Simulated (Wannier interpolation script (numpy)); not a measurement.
# Spin Hall conductivity of Tc

Tc (space group Fm3̄m, No. 225), with a = 3.900 Å. The sum runs over 138 × 138 × 138 k-points of a Wannier model, built from a PBE run with spin–orbit coupling in Quantum ESPRESSO on 6 × 6 × 6 points, with Fermi occupations at 100 K. The component σ^z_xy gives the flow along x of spin along z when the field points along y; the unit is (ħ/e) S/cm, and numbers given in ħ/2e are twice as large. In this cubic crystal one number holds for every such set of perpendicular axes, up to the sign.

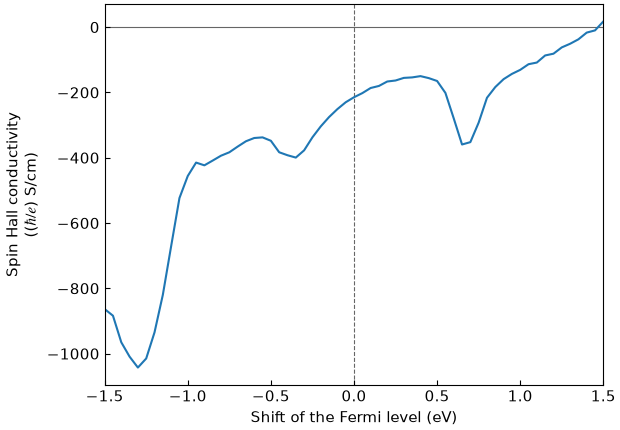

The spin Hall conductivity of the neutral crystal, at zero shift, is −215 (ħ/e) S/cm. A shift by up to 0.1 eV either way takes it anywhere between −251 and −186 (ħ/e) S/cm. The sign changes at about +1.45 eV. The curve lies farthest from zero at −1.30 eV, with −1040 (ħ/e) S/cm. Other potentials or Wannier functions can move such values by a tenth or more. Small kinks in the curve can come from the finite mesh. Across the transition series the intrinsic value tends to be negative up to about half filling of the d shell and positive beyond. Tc, with 7 valence electrons, lies close to the change of sign. The shift moves the filling alone; the bands stay those of the pure crystal. This is the intrinsic part alone; skew scattering and side jump are left out. This is not the usual form of Tc, which has the space group P6₃/mmc.

Unless a measurement is named, the values are calculated.

Wall times in the study that this comes from, which may hold more runs than are used here (PBE, spin-orbit, Tc, 1 atom, cutoff 966 eV), on shared hosts:

| program | run | k-mesh | hardware | wall time |
| --- | --- | --- | --- | --- |
| Quantum ESPRESSO's pw.x | SCF | 9×9×9 | 4 MPI ranks of Arm Neoverse V1 | 7.9 s |
| Quantum ESPRESSO's pw.x | states at fixed density | 6×6×6 | 4 MPI ranks of Arm Neoverse V1 | 63 s |
| Wannier interpolation script | sums over meshes up to 138×138×138 | 6×6×6 | 4 threads of Arm Neoverse V1 | 33 s |

Each time is that of one step. Some steps read the files of earlier runs, which need not all be listed here.
